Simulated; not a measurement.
## Ti4Al4H: single-point calculation

Ti4Al4H (slab, 9 atoms in the cell), computed with DFT, PBEsol, plane waves, PAW, no spin polarisation.

The structure derives from an entry of the Crystallography Open Database. Figures and captions count atoms from 1; the log counts them from 0 in places.

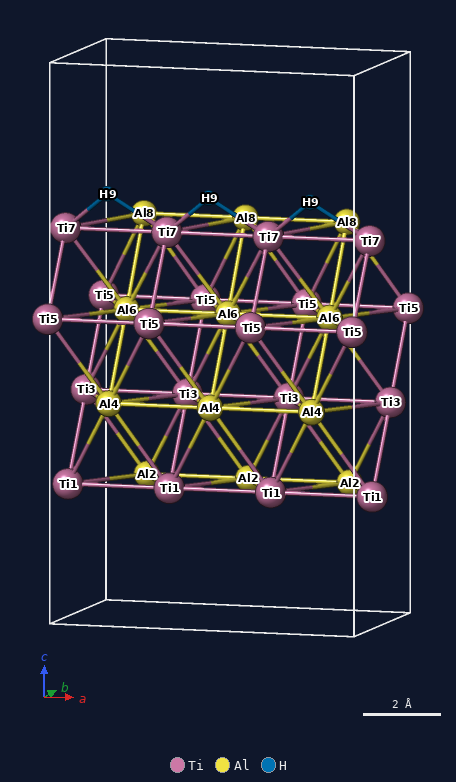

*The structure (ball-and-stick view of the 3 × 1 repeat of the cell, with the vacuum cut short, seen slightly off an axis; atoms are numbered from 1 in the order of the input).*

## Results in brief

- outcome: converged
- electrons treated: 61
- free energy: −12010.4339 eV
- Fermi energy: 1.285 eV
- gap on the k-point mesh: none (metallic)
- largest force (length of the vector): 0.438 eV/Å
- hardware: 1 thread of Intel Xeon (Granite Rapids), 64 GiB of memory available, shared host
- wall time: 15 s
- peak memory: 0.66 GiB

Settings chosen away from the usual ones: kpoints.mp_grid.shift set to [0.5, 0.5, 0.0]; kpoints.mp_grid.grid set to [12, 8, 1] (from [10, 6, 1]).

## The input
```yaml
crystal:
  lattice:
    - [2.7951585985, 0.0, 0.0]
    - [0.0, 4.9116531041, 0.0]
    - [0.0, 0.0, 25.895185751]
  atoms:
    - { symbol: Ti, position: [0.0, 0.3238601685, 0.3282463421] }
    - { symbol: Al, position: [0.5, 0.8238601685, 0.3282463421] }
    - { symbol: Ti, position: [0.0, 0.6477203369, 0.4170039696] }
    - { symbol: Al, position: [0.5, 0.1477203369, 0.4170039696] }
    - { symbol: Ti, position: [0.0, 0.9642291203, 0.5057495203] }
    - { symbol: Al, position: [0.5, 0.4655136522, 0.5056288516] }
    - { symbol: Ti, position: [0.0, 0.2815373877, 0.5914402924] }
    - { symbol: Al, position: [0.5, 0.7757464315, 0.5964651777] }
    - { symbol: H, position: [0.5, 1.1228707476, 0.632658806] }
basis:
  ecutwfc: 420
kpoints:
  mp_grid: { grid: [12, 8, 1], shift: [0.5, 0.5, 0.0] }
hamiltonian:
  xc: pbesol
scf:
  occupations: { method: gaussian, width: 0.1 }
output:
  forces: true
  eigenvalues: true
efield:
  axis: 3
  dipole_correction: true
  ramp_width: 0.04
```

Launched with:
```bash
dft run input.yaml --threads 1 --pin off --max-ram 2560MiB --backend cpu --events-out ev --progress --plain --runs-dir out
```

## The program's output
```
Engine: dft, x86_64-unknown-linux-gnu
Pseudopotentials: kind: paw
Pseudopotential: Ti, paw, valence charge 12, recommended cutoff 420 eV (normal), Ti.paw
Pseudopotential: Al, paw, valence charge 3, recommended cutoff 420 eV (normal), Al.paw
Pseudopotential: H, paw, valence charge 1, recommended cutoff 420 eV (normal), H.paw
Functional definition: PBEsol
  exchange = pbesol_x
  correlation = pbesol_c
Crystal: 9 atoms, lattice volume = 355.511 Å³
Basis set: ecut = 420 eV, 6979 PW (Γ), exchange–correlation on 40×72×360 points (8 copies of the dense FFT grid, shifted against one another)
Bands: 40, of which v1, the nominal top of the filled ones, is band 31 counted from 1 (30 counted from 0)
Symmetry: 2 space group operations
Space group: Pm (ITA 6), of the structure as read, at distance tolerance 7.1e-5 Å
k-points: 24 of 96 (time reversal used)
Non-local potential: Ti, projectors of the file, l = 0: 3, l = 1: 2, l = 2: 3, l = 3: 1
Non-local potential: Al, projectors of the file, l = 0: 2, l = 1: 2, l = 2: 1
Non-local potential: H, projectors of the file, l = 0: 2, l = 1: 1
PAW form: soft (Blöchl's): semilocal exchange-correlation on the pseudo side does not see the compensation charge
PAW frozen core: Ti, regenerated for the run's functional, and the local potential with it (the file was generated under x = pbe(κ = 0.804, μ = 0.2195149727645171), c = pbe(β = 0.06672455060314922))
PAW frozen core: Al, regenerated for the run's functional, and the local potential with it (the file was generated under x = pbe(κ = 0.804, μ = 0.2195149727645171), c = pbe(β = 0.06672455060314922))
PAW one-centre angular grid: Ti, 590 points (default); XC on 64 Gauss nodes
PAW one-centre angular grid: Al, 110 points (default); XC on 64 Gauss nodes
PAW one-centre angular grid: H, 110 points (default); XC on 64 Gauss nodes
Initial density: superposition of atomic densities (neutral atoms: chi_scale 0, normalization atom), corrected by the library's trained network
Initial wavefunctions: pseudopotential atomic-orbital guess
Functional: x = pbesol(κ = 0.804, μ = 0.12345679012345678), c = pbesol(β = 0.046)
SCF iter   1: F=—  HF=-12010.497326 eV  |F-HF|=—  |Δ(HF+E_count)|=         —  Δρ=9.77e-3  dr2=2.48e0  ethr=1.77e-3  p=0.001 e·Å  D=6.77e-4 V/Å  ΔV_dip=-0.02 eV  dr2_dipole=3.50e-1  V_vac-E_F(+/−)=4.42/4.44 eV  ⟨swp⟩=8.5  Hψ=4630  notcnv=0
efield: sawtooth ramp at fractional position 0.9605 (placed from the atoms, in the widest stretch of the axis that holds none; the zero of the levels goes with the place), width 0.0400; the density the first Hamiltonian is built on has a dipole p = 0.001 e·Å; the dipole correction subtracts the counter field D = 6.77e-4 V/Å, which shifts the + side's vacuum level by -0.02 eV against the − side's; the planar-averaged density in the ramp window peaks in size at 7.4e-6 e/Å³
preconditioner: auto → LDOS  [metal: Δε(μ)=0.014 eV  Ē_g=4.046 eV  σ=0.100 eV  W_gap=0.08  n_scr=42 (ndim 8)  ℏωp=10.6 eV  f_vac=0.562  D(μ)=6.76/eV (n_scr^D=36)  β→1.0]
SCF iter   2: F=—  HF=-12010.446736 eV  |F-HF|=—  |Δ(HF+E_count)|=   5.06e-2  Δρ=5.59e-3  dr2=6.72e-1  ethr=1.77e-3  p=-0.014 e·Å  D=-6.93e-3 V/Å  ΔV_dip=0.18 eV  dr2_dipole=8.06e-2  V_vac-E_F(+/−)=4.47/4.29 eV  ⟨swp⟩=2.0  Hψ=1298  notcnv=0  defer=62
SCF iter   3: F=—  HF=-12010.433347 eV  |F-HF|=—  |Δ(HF+E_count)|=   1.34e-2  Δρ=9.11e-4  dr2=1.58e-2  ethr=1.10e-3  p=-0.014 e·Å  D=-6.90e-3 V/Å  ΔV_dip=0.18 eV  dr2_dipole=4.80e-3  V_vac-E_F(+/−)=4.48/4.31 eV  ⟨swp⟩=2.0  Hψ=1040  notcnv=0  defer=62
SCF iter   4: F=—  HF=-12010.433932 eV  |F-HF|=—  |Δ(HF+E_count)|=   5.85e-4  Δρ=3.47e-4  dr2=1.07e-3  ethr=2.59e-5  p=-0.016 e·Å  D=-8.14e-3 V/Å  ΔV_dip=0.21 eV  dr2_dipole=6.98e-7  V_vac-E_F(+/−)=4.50/4.29 eV  ⟨swp⟩=1.8  Hψ=991  notcnv=0  defer=62
SCF iter   5: F=—  HF=-12010.433914 eV  |F-HF|=—  |Δ(HF+E_count)|=   1.79e-5  Δρ=1.21e-4  dr2=1.45e-4  ethr=1.75e-6  p=-0.016 e·Å  D=-8.38e-3 V/Å  ΔV_dip=0.22 eV  dr2_dipole=3.63e-5  V_vac-E_F(+/−)=4.50/4.29 eV  ⟨swp⟩=2.0  Hψ=1203  notcnv=0  defer=62
SCF iter   6: F=—  HF=-12010.433939 eV  |F-HF|=—  |Δ(HF+E_count)|=   2.53e-5  Δρ=6.65e-5  dr2=2.37e-5  ethr=2.38e-7  p=-0.017 e·Å  D=-8.45e-3 V/Å  ΔV_dip=0.22 eV  dr2_dipole=2.52e-6  V_vac-E_F(+/−)=4.51/4.29 eV  ⟨swp⟩=1.6  Hψ=972  notcnv=0  defer=62
SCF iter   7: F=—  HF=-12010.433862 eV  |F-HF|=—  |Δ(HF+E_count)|=   7.68e-5  Δρ=2.02e-5  dr2=1.15e-6  ethr=3.89e-8  p=-0.017 e·Å  D=-8.52e-3 V/Å  ΔV_dip=0.22 eV  dr2_dipole=1.96e-9  V_vac-E_F(+/−)=4.51/4.29 eV  ⟨swp⟩=2.1  Hψ=1168  notcnv=0  defer=62
SCF iter   8: F=—  HF=-12010.433864 eV  |F-HF|=—  |Δ(HF+E_count)|=   1.40e-6  Δρ=8.49e-6  dr2=2.26e-7  ethr=1.89e-9  p=-0.017 e·Å  D=-8.55e-3 V/Å  ΔV_dip=0.22 eV  dr2_dipole=3.43e-9  V_vac-E_F(+/−)=4.51/4.29 eV  ⟨swp⟩=2.1  Hψ=1445  notcnv=0  defer=62
SCF iter   9: F=-12010.433864 eV  HF=-12010.433864 eV  |F-HF|=9.92e-8  |Δ(HF+E_count)|=   2.31e-7  Δρ=2.91e-6  dr2=2.15e-8  ethr=1.64e-10  p=-0.017 e·Å  D=-8.55e-3 V/Å  ΔV_dip=0.22 eV  dr2_dipole=4.63e-11  V_vac-E_F(+/−)=4.51/4.29 eV  ⟨swp⟩=14.1  Hψ=4549  notcnv=0
SCF 1 converged in 9 iterations: F = -12010.433864 eV  dr2 = 2.15e-8
  greatest PAW one-centre occupation: 0.999 electrons in one spin orbital (limit 2), on the Ti atom at site 2 (counted from 0), in its partial waves of l = 0
```

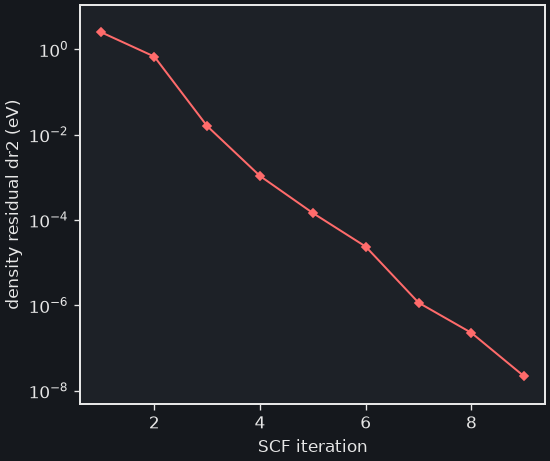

*Convergence of the self-consistent field: density residual dr2 against the SCF iteration.*

The residual falls at every step.

```
SCF converged after 9 iterations
Free energy (F): -12010.433864 eV
Harris-Foulkes:  -12010.433864 eV  (|F-HF|=9.92e-8)
Internal energy: -12010.390485 eV  (E = F + TS)
E sigma→0 (E₀):  -12010.412175 eV
Entropy (-TS):   -0.043379 eV (-4.820 meV/atom)
Fermi energy:    1.285058 eV
Dipole field:    D = -0.008561 V/Å  (p = -0.016820 e·Å, saw-weighted, corrected)
Work function:   Φ+ = 4.5111 eV   Φ− = 4.2894 eV
Levels:          The Fermi level and band energies are counted from a zero that moves with the ramp; work functions are not
--- Per-component energies (eV) ---
  E_band       = -1239.214704
  E_kinetic    = 1196.361314
  E_local      = -48821.377012  (includes V_loc(G=0)·N_el)
  E_nonlocal   = 83.941855
  E_hartree    = 23807.631754
  E_xc         = -552.585335
  E_vxc        = -613.229460  (∫ρ·V_xc dr)
  E_paw        = -5911.680950  (= ΣΔE_a)
  E_vpaw       = -699.941412  (= ΣTr[D̂ρ^β])
  E_aug_tail   = -0.000673  (compensation charges beyond the density's cutoff)
  E_efield     = 0.000072  (sawtooth field / dipole correction)
  E_vefield    = -0.226787  (∫n·V_field dr)
  E_ewald      = 18186.684396
  E_core_change = 0.634093  (= ΣΔE_core)
  E_smearing   = -0.043379  (= −TS)
  E_closure    = -0.000000  (closes the sum)
  Σ components = -12010.433864   (vs F -12010.433864, Δ=0.00e0)
--- Forces (eV/Å), atoms counted from 1 ---
  atom   1  Ti     0.00000000     0.02938361     0.43706728
  atom   2  Al     0.00000000     0.09608009    -0.23791430
  atom   3  Ti     0.00000000    -0.08029725     0.01023297
  atom   4  Al     0.00000000    -0.06270019    -0.18605561
  atom   5  Ti     0.00000000    -0.00721732    -0.01261326
  atom   6  Al     0.00000000     0.00295231     0.00547606
  atom   7  Ti     0.00000000     0.00177211    -0.01105164
  atom   8  Al     0.00000000     0.01403946    -0.00219413
  atom   9  H      0.00000000     0.00598800    -0.00295788
  max |Σ_I F_I| component: 1.05e-5 eV/Å
--- Band table (eV; the first three rows and the last of 24) ---
  k-point 0: bands = ["-55.3433", "-55.2089", "-54.9552", "-54.9165", "-31.8783", "-31.7531", "-31.7365", "-31.6298", "-31.4665", "-31.4335", "-31.3556", "-31.3035", "-31.2315", "-31.1039", "-31.0233", "-30.9831", "-7.5185", "-6.6962", "-5.4837", "-4.1856", "-2.7113", "-1.5252", "-1.0012", "-0.7086", "-0.6328", "0.1279", "0.3309", "0.4676", "0.5278", "0.9158", "1.0102", "1.0854", "1.4505", "2.4680", "2.5363", "2.9479", "3.1714", "3.2981", "3.3991", "3.4572"]
  k-point 1: bands = ["-55.3433", "-55.2089", "-54.9551", "-54.9165", "-31.8784", "-31.7538", "-31.7369", "-31.6307", "-31.4686", "-31.4314", "-31.3558", "-31.3035", "-31.2315", "-31.1038", "-31.0233", "-30.9832", "-7.3255", "-6.5236", "-5.3992", "-4.2604", "-2.9522", "-2.2764", "-1.4212", "-0.7729", "-0.2255", "0.0614", "0.2768", "0.4737", "0.5907", "0.8232", "1.0337", "1.2414", "1.5860", "2.2909", "2.5885", "3.1123", "3.1541", "3.2961", "3.3963", "3.4297"]
  k-point 2: bands = ["-55.3433", "-55.2088", "-54.9550", "-54.9166", "-31.8787", "-31.7547", "-31.7375", "-31.6319", "-31.4713", "-31.4288", "-31.3560", "-31.3035", "-31.2315", "-31.1036", "-31.0232", "-30.9832", "-6.9588", "-6.2165", "-5.3897", "-4.4748", "-3.3042", "-2.7144", "-1.9338", "-0.9425", "-0.2818", "-0.1479", "0.2301", "0.5855", "0.6701", "0.9573", "1.0393", "1.3672", "1.7747", "2.1717", "2.7185", "3.0978", "3.1793", "3.2137", "3.3291", "3.4218"]
  k-point 23: bands = ["-55.2815", "-55.1446", "-54.8910", "-54.8539", "-31.8206", "-31.7914", "-31.7432", "-31.6906", "-31.6716", "-31.5648", "-31.5258", "-31.4766", "-31.4079", "-31.3667", "-31.2957", "-31.0541", "-4.0368", "-3.4469", "-2.7164", "-2.0011", "-1.7045", "-1.5098", "-1.1965", "-0.6812", "-0.3481", "-0.0943", "0.1384", "0.6465", "0.8321", "1.1939", "1.3754", "1.4577", "1.6291", "1.7717", "1.9950", "2.4322", "2.4625", "2.6369", "2.9084", "3.1863"]
```

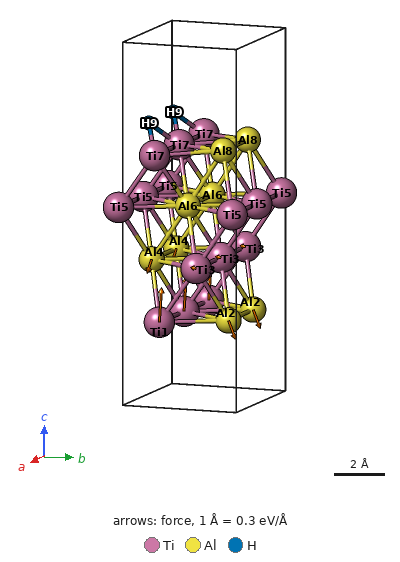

*Forces on the atoms as orange arrows (ball-and-stick view of the 2 × 1 repeat of the cell, with the vacuum cut short, seen slightly off an axis; atoms are numbered from 1 in the order of the input); the smallest are left out.*

The largest act on Ti1 (0.44 eV/Å); Al2 (0.26 eV/Å); Al4 (0.20 eV/Å). The geometry is not a stationary point of this energy.

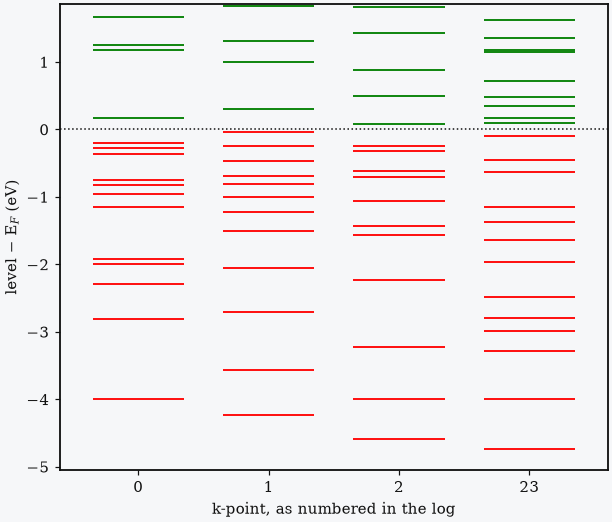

*Kohn–Sham levels near the Fermi level (dotted) at the few k-points that the log prints; levels within 0.02 eV of each other stand side by side.*

The system is metallic on the full mesh.
